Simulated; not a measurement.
# SiH3 (doublet): from Hartree-Fock to the top rungs at distance H1–H2 along a hydrogen transfer = 0.842 Å, 6-31G

Aim: climb from Hartree-Fock through coupled cluster and multireference methods for SiH3 (doublet) at one geometry and basis, and see what each rung misses.

Computed with an electronic-structure code, Gaussian basis. Level: 6-31G, core rule «outside noble gas», up to 5 orbitals frozen.

The runs, in order: UHF; CCSD(T) on ROHF; CCSD(T) on UHF; BCCD(T) on ROHF; CISD; CCSDT(Q) on ROHF; CCSDT(Q) on UHF; CISDTQ; CCSDTQ on ROHF; CCSDTQ on UHF; CASSCF and MRCISD+Q, 3 electrons in 3 orbitals; CASSCF and NEVPT2, 3 electrons in 3 orbitals; CASSCF and MRCISD+Q, 7 electrons in 7 orbitals; CASSCF and NEVPT2, 7 electrons in 7 orbitals; Full CI.

11 further runs of the same task are left out: 1 that didn't finish, 10 set aside as unsound or not needed.

## 1. The geometry

The geometry derives from fragments relaxed apart (PBE0/def2-TZVP) and kept rigid, so it is no stationary point. A hydrogen atom is moved between rigid fragments.

4 atoms, charge 0, spin multiplicity 2.

Atoms are counted from 1 here; the program's logs count them from 0.

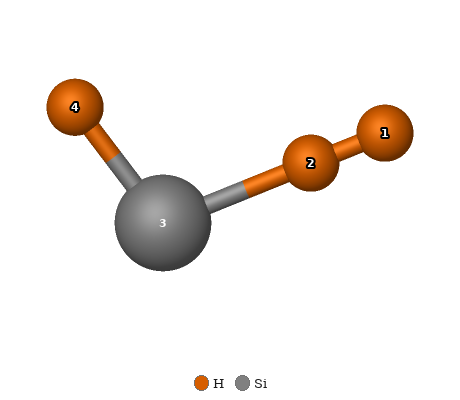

The structure; hydrogen orange, silicon grey; atoms are numbered from 1 in the order of the file.

In the tables R marks a restricted open-shell determinant and U an unrestricted one; 'pair' is the active space of 3 electrons in 3 orbitals; 'valence' is the active space of 7 electrons in 7 orbitals; energies count from the table's Hartree-Fock row.

## 2. UHF

Contents of in.yaml:

```yaml
crystal:
  periodic: [false, false, false]
  atoms:
    - {symbol: H, position_ang: [-2.400570, 0.047936, 0.000000]}
    - {symbol: H, position_ang: [-1.558570, 0.047936, 0.000000]}
    - {symbol: Si, position_ang: [0.123430, 0.047936, 0.000000]}
    - {symbol: H, position_ang: [0.519864, -1.431577, 0.000000]}
basis:
  gaussian: {orbitals: 6-31G}
magnetization: {spin_polarized: true, initial_magnetization: 1}
hamiltonian: {xc: hf}
output: {orbitals: {seedname: orbitals}}
```

Run with:

```bash
> dft run in.yaml --threads 1 --pin off --events-out ev --progress --plain --max-ram 2393MiB
```

Standard output:

```text
Functional definition: HF
  name "HF"
  cite "Fock, Z. Phys. 61, 126 (1930) doi:10.1007/BF01340294"
  parent pbe
  exchange = exact_x
  correlation = 0
236 factors; integrals over basis functions are off by at most 7.9e-4 eV
mean field evaluation 1: about -7903.9635 eV, gradient 6.2e0 eV
mean field evaluation 2: about -7903.9636 eV, gradient 6.2e0 eV
mean field evaluation 4: about -7904.4300 eV, gradient 4.0e-1 eV
mean field evaluation 8: about -7904.4405 eV, gradient 7.1e-3 eV
mean field evaluation 16: about -7904.3881 eV, gradient 4.2e-1 eV
mean field evaluation 32: about -7904.3718 eV, gradient 7.0e-1 eV
mean field evaluation 64: about -7903.8249 eV, gradient 1.8e-2 eV
mean field -7904.44051641 eV, -290.4828311558 hartree, gradient 2.3e-5 eV, S^2 0.791394; 3 other end points of the search recorded, 0 dependent functions left out
reference -7904.44051641 eV, -290.4828311558 hartree; 9, 8 occupied and 10, 11 virtual orbitals, 236 factors
Total energy: -7904.44051641 eV, -290.4828311558 hartree
```

Run time: 0.64 s. Hardware: 1 thread of Arm Neoverse V2, shared host.

From the report: ⟨S²⟩ of the determinant 0.791 (pure doublet: 0.75).

## 3. CCSD(T) on ROHF

Changes to in.yaml since step 2:

```diff
@@ -9,4 +9,3 @@
   gaussian: {orbitals: 6-31G}
-magnetization: {spin_polarized: true, initial_magnetization: 1}
-hamiltonian: {xc: hf}
-output: {orbitals: {seedname: orbitals}}
+magnetization: {spin_polarized: false, initial_magnetization: 1}
+correlation: {method: ccsd_t, electrons: outside_noble_gas}
```

The command is unchanged.

Standard output, cut to the lines that bear on the results:

```text
Functional definition: HF
  name "HF"
  cite "Fock, Z. Phys. 61, 126 (1930) doi:10.1007/BF01340294"
  parent pbe
[...]
236 factors; integrals over basis functions are off by at most 7.9e-4 eV
[...]
mean field -7904.39463397 eV, -290.4811450073 hartree, gradient 1.3e-6 eV, S^2 0.750000; 7 other end points of the search recorded, 0 dependent functions left out
[...]
determinant -7904.39463397 eV, -290.4811450073 hartree, with singles and doubles -7906.50500378 eV, -290.5586996672 hartree
determinant -7903.65959662 eV, -290.4541328829 hartree, with singles and doubles -7905.80107802 eV, -290.5328308729 hartree
determinant -7901.26603517 eV, -290.3661711222 hartree, with singles and doubles -7903.38637362 eV, -290.4440921229 hartree
5 core orbitals not correlated: weight in the atoms' cores, before any rotation towards them, 1.000 or more for the frozen orbitals, at most 0.000 for the correlated occupied ones
reference -7904.39463397 eV, -290.4811450073 hartree; 4, 3 occupied and 10, 11 virtual orbitals, 236 factors
second order -1.44022787 eV of doubles, -0.02398804 eV of singles
cycle   1  -2.11022497 eV  change    1.4e-4 eV  update   8.2e-4
[...]
cycle   9  -2.11021405 eV  change    9.3e-7 eV  update   3.3e-6
perturbative correction -0.02112259 eV, -0.0007762407 hartree
Total energy: -7906.52597061 eV, -290.5594701840 hartree
```

It took 0.39 s on 1 thread of Arm Neoverse V2, shared host.

From the report: correlation -2.1313 eV; T1 0.019; largest double amplitude 0.10.

## 4. CCSD(T) on UHF

Changes to in.yaml since step 3:

```diff
@@ -9,3 +9,3 @@
   gaussian: {orbitals: 6-31G}
-magnetization: {spin_polarized: false, initial_magnetization: 1}
+magnetization: {spin_polarized: true, initial_magnetization: 1}
 correlation: {method: ccsd_t, electrons: outside_noble_gas}
```

Same command.

Standard output, cut to the lines that bear on the results:

```text
Functional definition: HF
  name "HF"
  cite "Fock, Z. Phys. 61, 126 (1930) doi:10.1007/BF01340294"
  parent pbe
[...]
236 factors; integrals over basis functions are off by at most 7.9e-4 eV
[...]
mean field -7904.44051641 eV, -290.4828311558 hartree, gradient 1.7e-6 eV, S^2 0.791394; 13 other end points of the search recorded, 0 dependent functions left out
determinant -7904.44051641 eV, -290.4828311558 hartree, with singles and doubles -7906.50185499 eV, -290.5585839516 hartree
determinant -7903.82489530 eV, -290.4602074973 hartree, with singles and doubles -7905.80090493 eV, -290.5328245120 hartree
determinant -7902.08238068 eV, -290.3961712662 hartree, with singles and doubles -7904.29684052 eV, -290.4775511642 hartree
determinant -7901.90113379 eV, -290.3895105657 hartree, with singles and doubles -7904.01391293 eV, -290.4671537673 hartree
determinant -7901.73913906 eV, -290.3835573692 hartree, with singles and doubles -7903.90357955 eV, -290.4630990901 hartree
determinant -7901.43296297 eV, -290.3723056056 hartree, with singles and doubles -7903.38744205 eV, -290.4441313870 hartree
5 core orbitals not correlated: weight in the atoms' cores, before any rotation towards them, 1.000 or more for the frozen orbitals, at most 0.000 for the correlated occupied ones
reference -7904.44051641 eV, -290.4828311558 hartree; 4, 3 occupied and 10, 11 virtual orbitals, 236 factors
second order -1.41442451 eV of doubles, -0.00000000 eV of singles
cycle   1  -2.06167465 eV  change   -3.4e-4 eV  update   2.6e-3
[...]
cycle   9  -2.06350432 eV  change    1.4e-6 eV  update   3.9e-6
perturbative correction -0.02203191 eV, -0.0008096579 hartree
Total energy: -7906.52605264 eV, -290.5594731987 hartree
```

It took 0.51 s on 1 thread of Arm Neoverse V2, shared host.

From the report: ⟨S²⟩ of the determinant 0.791 (pure doublet: 0.75); correlation -2.0855 eV; T1 0.025; largest double amplitude 0.10.

## 5. BCCD(T) on ROHF

Changes to in.yaml since step 4:

```diff
@@ -9,3 +9,3 @@
   gaussian: {orbitals: 6-31G}
-magnetization: {spin_polarized: true, initial_magnetization: 1}
-correlation: {method: ccsd_t, electrons: outside_noble_gas}
+magnetization: {spin_polarized: false, initial_magnetization: 1}
+correlation: {method: bccd_t, electrons: outside_noble_gas}
```

The command is unchanged.

Standard output, cut to the lines that bear on the results:

```text
Functional definition: HF
  name "HF"
  cite "Fock, Z. Phys. 61, 126 (1930) doi:10.1007/BF01340294"
  parent pbe
[...]
236 factors; integrals over basis functions are off by at most 7.9e-4 eV
[...]
mean field -7904.39463397 eV, -290.4811450073 hartree, gradient 1.3e-6 eV, S^2 0.750000; 7 other end points of the search recorded, 0 dependent functions left out
[...]
determinant -7904.39463397 eV, -290.4811450073 hartree, with singles and doubles -7906.50500378 eV, -290.5586996672 hartree
determinant -7903.65959662 eV, -290.4541328829 hartree, with singles and doubles -7905.80107802 eV, -290.5328308729 hartree
determinant -7901.26603517 eV, -290.3661711222 hartree, with singles and doubles -7903.38637362 eV, -290.4440921229 hartree
5 core orbitals not correlated: weight in the atoms' cores, before any rotation towards them, 1.000 or more for the frozen orbitals, at most 0.000 for the correlated occupied ones
reference -7904.39463397 eV, -290.4811450073 hartree; 4, 3 occupied and 10, 11 virtual orbitals, 236 factors
second order -1.44022787 eV of doubles, -0.02398804 eV of singles
cycle   1  -2.11125100 eV  change   -8.8e-4 eV  update   3.4e-3
[...]
cycle  10  -2.10942011 eV  change   -1.3e-6 eV  update   7.9e-6
perturbative correction -0.02195257 eV, -0.0008067422 hartree
Total energy: -7906.52600665 eV, -290.5594715087 hartree
```

It took 0.45 s on 1 thread of Arm Neoverse V2, shared host.

From the report: correlation -2.1314 eV; largest double amplitude 0.10.

## 6. CISD

Changes to in.yaml since step 5:

```diff
@@ -10,2 +10,2 @@
 magnetization: {spin_polarized: false, initial_magnetization: 1}
-correlation: {method: bccd_t, electrons: outside_noble_gas}
+correlation: {active_space: {ras: {orbitals: [3, 1, 10], electrons: 7, max_holes: 2, max_particles: 2}, fixed_orbitals: true}}
```

Launched as before.

Standard output:

```text
Functional definition: HF
  name "HF"
  cite "Fock, Z. Phys. 61, 126 (1930) doi:10.1007/BF01340294"
  parent pbe
  exchange = exact_x
  correlation = 0
236 factors; integrals over basis functions are off by at most 7.9e-4 eV
mean field evaluation 1: about -7903.9515 eV, gradient 8.3e0 eV
mean field evaluation 2: about -7903.9513 eV, gradient 8.3e0 eV
mean field evaluation 4: about -7904.3936 eV, gradient 3.4e-1 eV
mean field evaluation 8: about -7904.3946 eV, gradient 1.1e-4 eV
mean field evaluation 16: about -7903.6596 eV, gradient 5.8e-5 eV
mean field evaluation 32: about -7903.6596 eV, gradient 1.7e-2 eV
mean field -7904.39463397 eV, -290.4811450073 hartree, gradient 1.3e-6 eV, S^2 0.750000; 6 other end points of the search recorded, 0 dependent functions left out
reference -7904.39463397 eV, -290.4811450073 hartree; 9, 8 occupied and 10, 11 virtual orbitals, 236 factors
state -7906.42881755 eV, -290.5558998750 hartree
Total energy: -7906.42881755 eV, -290.5558998750 hartree
```

Run time: 0.33 s. Hardware: 1 thread of Arm Neoverse V2, shared host.

From the report: 1,700 determinants.

## 7. CCSDT(Q) on ROHF

Changes to in.yaml since step 6:

```diff
@@ -10,2 +10,2 @@
 magnetization: {spin_polarized: false, initial_magnetization: 1}
-correlation: {active_space: {ras: {orbitals: [3, 1, 10], electrons: 7, max_holes: 2, max_particles: 2}, fixed_orbitals: true}}
+correlation: {method: ccsdt_q, electrons: outside_noble_gas}
```

The command is unchanged.

Standard output, cut to the lines that bear on the results:

```text
Functional definition: HF
  name "HF"
  cite "Fock, Z. Phys. 61, 126 (1930) doi:10.1007/BF01340294"
  parent pbe
[...]
389 factors; integrals over basis functions are off by at most 7.4e-8 eV
[...]
mean field -7904.39466135 eV, -290.4811460135 hartree, gradient 1.2e-6 eV, S^2 0.750000; 7 other end points of the search recorded, 0 dependent functions left out
[...]
determinant -7904.39466135 eV, -290.4811460135 hartree, with singles and doubles -7906.50502971 eV, -290.5587006203 hartree
determinant -7903.65963510 eV, -290.4541342971 hartree, with singles and doubles -7905.80111791 eV, -290.5328323387 hartree
determinant -7901.26606676 eV, -290.3661722830 hartree, with singles and doubles -7903.38636769 eV, -290.4440919049 hartree
5 core orbitals not correlated: weight in the atoms' cores, before any rotation towards them, 1.000 or more for the frozen orbitals, at most 0.000 for the correlated occupied ones
reference -7904.39466135 eV, -290.4811460135 hartree; 4, 3 occupied and 10, 11 virtual orbitals, 389 factors
second order -1.44026324 eV of doubles, -0.02398789 eV of singles
cycle   1  -1.86620375 eV  change   -4.0e-1 eV  update   6.2e-2
[...]
cycle  18  -2.14028031 eV  change    6.0e-7 eV  update   5.7e-7
perturbative correction -0.00104310 eV, -0.0000383333 hartree
Total energy: -7906.53598476 eV, -290.5598381973 hartree
```

It took 1.5 s on 1 thread of Arm Neoverse V2, shared host.

From the report: correlation -2.1413 eV; T1 0.019; largest double amplitude 0.10.

## 8. CCSDT(Q) on UHF

Changes to in.yaml since step 7:

```diff
@@ -9,3 +9,3 @@
   gaussian: {orbitals: 6-31G}
-magnetization: {spin_polarized: false, initial_magnetization: 1}
+magnetization: {spin_polarized: true, initial_magnetization: 1}
 correlation: {method: ccsdt_q, electrons: outside_noble_gas}
```

The command is unchanged.

Standard output, cut to the lines that bear on the results:

```text
Functional definition: HF
  name "HF"
  cite "Fock, Z. Phys. 61, 126 (1930) doi:10.1007/BF01340294"
  parent pbe
[...]
389 factors; integrals over basis functions are off by at most 7.4e-8 eV
[...]
mean field -7904.44054368 eV, -290.4828321581 hartree, gradient 2.5e-6 eV, S^2 0.791397; 13 other end points of the search recorded, 0 dependent functions left out
determinant -7904.44054368 eV, -290.4828321581 hartree, with singles and doubles -7906.50188065 eV, -290.5585848945 hartree
determinant -7903.82493125 eV, -290.4602088186 hartree, with singles and doubles -7905.80094483 eV, -290.5328259782 hartree
determinant -7902.08242704 eV, -290.3961729699 hartree, with singles and doubles -7904.29690922 eV, -290.4775536888 hartree
determinant -7901.90118601 eV, -290.3895124850 hartree, with singles and doubles -7904.01395289 eV, -290.4671552357 hartree
determinant -7901.73917711 eV, -290.3835587676 hartree, with singles and doubles -7903.90355829 eV, -290.4630983089 hartree
determinant -7901.43299880 eV, -290.3723069224 hartree, with singles and doubles -7903.38745728 eV, -290.4441319465 hartree
5 core orbitals not correlated: weight in the atoms' cores, before any rotation towards them, 1.000 or more for the frozen orbitals, at most 0.000 for the correlated occupied ones
reference -7904.44054368 eV, -290.4828321581 hartree; 4, 3 occupied and 10, 11 virtual orbitals, 389 factors
second order -1.41445710 eV of doubles, -0.00000000 eV of singles
cycle   1  -1.80691250 eV  change   -3.9e-1 eV  update   6.2e-2
[...]
cycle  19  -2.09447433 eV  change    5.5e-7 eV  update   5.0e-7
perturbative correction -0.00106243 eV, -0.0000390437 hartree
Total energy: -7906.53608045 eV, -290.5598417139 hartree
```

Run time: 1.8 s. Hardware: 1 thread of Arm Neoverse V2, shared host.

From the report: ⟨S²⟩ of the determinant 0.791 (pure doublet: 0.75); correlation -2.0955 eV; T1 0.027; largest double amplitude 0.10.

## 9. CISDTQ

Changes to in.yaml since step 8:

```diff
@@ -9,3 +9,3 @@
   gaussian: {orbitals: 6-31G}
-magnetization: {spin_polarized: true, initial_magnetization: 1}
-correlation: {method: ccsdt_q, electrons: outside_noble_gas}
+magnetization: {spin_polarized: false, initial_magnetization: 1}
+correlation: {active_space: {ras: {orbitals: [3, 1, 10], electrons: 7, max_holes: 4, max_particles: 4}, fixed_orbitals: true}}
```

The command is unchanged.

Standard output:

```text
Functional definition: HF
  name "HF"
  cite "Fock, Z. Phys. 61, 126 (1930) doi:10.1007/BF01340294"
  parent pbe
  exchange = exact_x
  correlation = 0
236 factors; integrals over basis functions are off by at most 7.9e-4 eV
mean field evaluation 1: about -7903.9515 eV, gradient 8.3e0 eV
mean field evaluation 2: about -7903.9513 eV, gradient 8.3e0 eV
mean field evaluation 4: about -7904.3936 eV, gradient 3.4e-1 eV
mean field evaluation 8: about -7904.3946 eV, gradient 1.1e-4 eV
mean field evaluation 16: about -7903.6596 eV, gradient 5.8e-5 eV
mean field evaluation 32: about -7903.6596 eV, gradient 1.7e-2 eV
mean field -7904.39463397 eV, -290.4811450073 hartree, gradient 1.3e-6 eV, S^2 0.750000; 6 other end points of the search recorded, 0 dependent functions left out
reference -7904.39463397 eV, -290.4811450073 hartree; 9, 8 occupied and 10, 11 virtual orbitals, 236 factors
state -7906.53494498 eV, -290.5597999862 hartree
Total energy: -7906.53494498 eV, -290.5597999862 hartree
```

Wall time 0.72 s (1 thread of Arm Neoverse V2, shared host).

From the report: 54,002 determinants.

## 10. CCSDTQ on ROHF

Changes to in.yaml since step 9:

```diff
@@ -10,2 +10,2 @@
 magnetization: {spin_polarized: false, initial_magnetization: 1}
-correlation: {active_space: {ras: {orbitals: [3, 1, 10], electrons: 7, max_holes: 4, max_particles: 4}, fixed_orbitals: true}}
+correlation: {method: ccsdtq, electrons: outside_noble_gas}
```

Same command.

Standard output, cut to the lines that bear on the results:

```text
Functional definition: HF
  name "HF"
  cite "Fock, Z. Phys. 61, 126 (1930) doi:10.1007/BF01340294"
  parent pbe
[...]
389 factors; integrals over basis functions are off by at most 7.4e-8 eV
[...]
mean field -7904.39466135 eV, -290.4811460135 hartree, gradient 1.2e-6 eV, S^2 0.750000; 7 other end points of the search recorded, 0 dependent functions left out
[...]
determinant -7904.39466135 eV, -290.4811460135 hartree, with singles and doubles -7906.50502971 eV, -290.5587006203 hartree
determinant -7903.65963510 eV, -290.4541342971 hartree, with singles and doubles -7905.80111791 eV, -290.5328323387 hartree
determinant -7901.26606676 eV, -290.3661722830 hartree, with singles and doubles -7903.38636769 eV, -290.4440919049 hartree
5 core orbitals not correlated: weight in the atoms' cores, before any rotation towards them, 1.000 or more for the frozen orbitals, at most 0.000 for the correlated occupied ones
reference -7904.39466135 eV, -290.4811460135 hartree; 4, 3 occupied and 10, 11 virtual orbitals, 389 factors
second order -1.44026324 eV of doubles, -0.02398789 eV of singles
cycle   1  -1.86620376 eV  change   -4.0e-1 eV  update   6.2e-2
[...]
cycle  19  -2.14180143 eV  change    6.5e-7 eV  update   5.6e-7
Total energy: -7906.53646278 eV, -290.5598557643 hartree
```

Run time: 7.5 s. Hardware: 1 thread of Arm Neoverse V2, shared host.

From the report: correlation -2.1418 eV; T1 0.019; largest double amplitude 0.10.

## 11. CCSDTQ on UHF

Changes to in.yaml since step 10:

```diff
@@ -9,3 +9,3 @@
   gaussian: {orbitals: 6-31G}
-magnetization: {spin_polarized: false, initial_magnetization: 1}
+magnetization: {spin_polarized: true, initial_magnetization: 1}
 correlation: {method: ccsdtq, electrons: outside_noble_gas}
```

The command is unchanged.

Standard output, cut to the lines that bear on the results:

```text
Functional definition: HF
  name "HF"
  cite "Fock, Z. Phys. 61, 126 (1930) doi:10.1007/BF01340294"
  parent pbe
[...]
389 factors; integrals over basis functions are off by at most 7.4e-8 eV
[...]
mean field -7904.44054368 eV, -290.4828321581 hartree, gradient 2.5e-6 eV, S^2 0.791397; 13 other end points of the search recorded, 0 dependent functions left out
determinant -7904.44054368 eV, -290.4828321581 hartree, with singles and doubles -7906.50188065 eV, -290.5585848945 hartree
determinant -7903.82493125 eV, -290.4602088186 hartree, with singles and doubles -7905.80094483 eV, -290.5328259782 hartree
determinant -7902.08242704 eV, -290.3961729699 hartree, with singles and doubles -7904.29690922 eV, -290.4775536888 hartree
determinant -7901.90118601 eV, -290.3895124850 hartree, with singles and doubles -7904.01395289 eV, -290.4671552357 hartree
determinant -7901.73917711 eV, -290.3835587676 hartree, with singles and doubles -7903.90355829 eV, -290.4630983089 hartree
determinant -7901.43299880 eV, -290.3723069224 hartree, with singles and doubles -7903.38745728 eV, -290.4441319465 hartree
5 core orbitals not correlated: weight in the atoms' cores, before any rotation towards them, 1.000 or more for the frozen orbitals, at most 0.000 for the correlated occupied ones
reference -7904.44054368 eV, -290.4828321581 hartree; 4, 3 occupied and 10, 11 virtual orbitals, 389 factors
second order -1.41445710 eV of doubles, -0.00000000 eV of singles
cycle   1  -1.80691250 eV  change   -3.9e-1 eV  update   6.2e-2
[...]
cycle  20  -2.09600310 eV  change    4.6e-7 eV  update   7.4e-7
Total energy: -7906.53654678 eV, -290.5598588512 hartree
```

Wall time 9.5 s (1 thread of Arm Neoverse V2, shared host).

From the report: ⟨S²⟩ of the determinant 0.791 (pure doublet: 0.75); correlation -2.0960 eV; T1 0.027; largest double amplitude 0.10.

(Part 1 of 2 ends here.)
